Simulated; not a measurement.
# Ga₂TeS: absorption of a single sheet

A sheet of Ga₂TeS, a = 3.898 Å in the plane. Its cell was built from a single layer of Ga₂SeS, with all Se replaced by Te. The response was computed with PBE, for independent particles, on a mesh of 15 × 15 × 1 k-points, with Gaussian lines of 0.17 eV full width. The curve is for a free sheet in a vacuum, with light falling on it at a right angle.

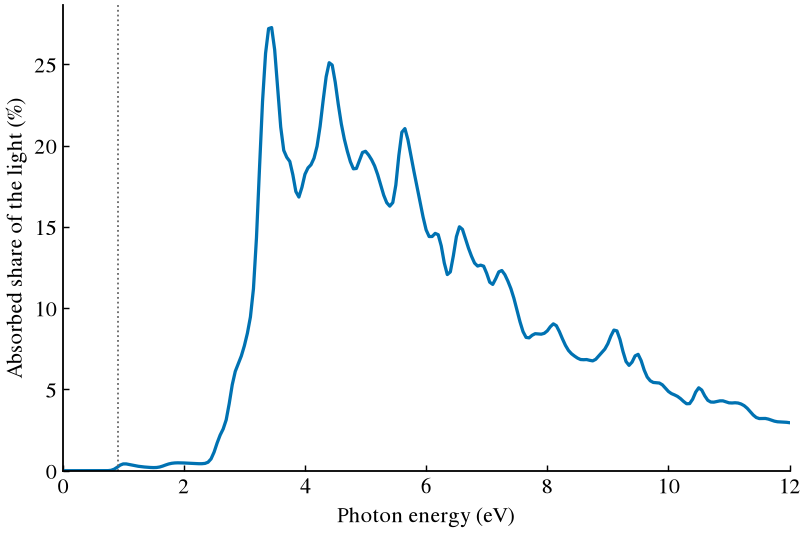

The dotted line marks the smallest vertical gap on the mesh, 0.92 eV. In the range drawn absorption is strongest at 3.5 eV, where the sheet takes up 27.3 % of the light. At 2 eV it absorbs 0.5 %.

The attraction between electron and hole, which binds excitons especially strongly in sheets, is left out. Local fields are left out too. Two errors of the gap work against each other: PBE as a rule makes it too small, and leaving out spin–orbit coupling, which is sizeable for Te, as a rule makes it too large. Whether the sheet is stable in this form isn't tested.

Cost of the run (SCF and optical response, PBE, Ga2TeS, 4 atoms, k-mesh 8×8×1, cutoff 420 eV, dense mesh 15×15×1): 29 s of wall time on 4 threads of AMD EPYC 9R45 (Zen 5), shared host.
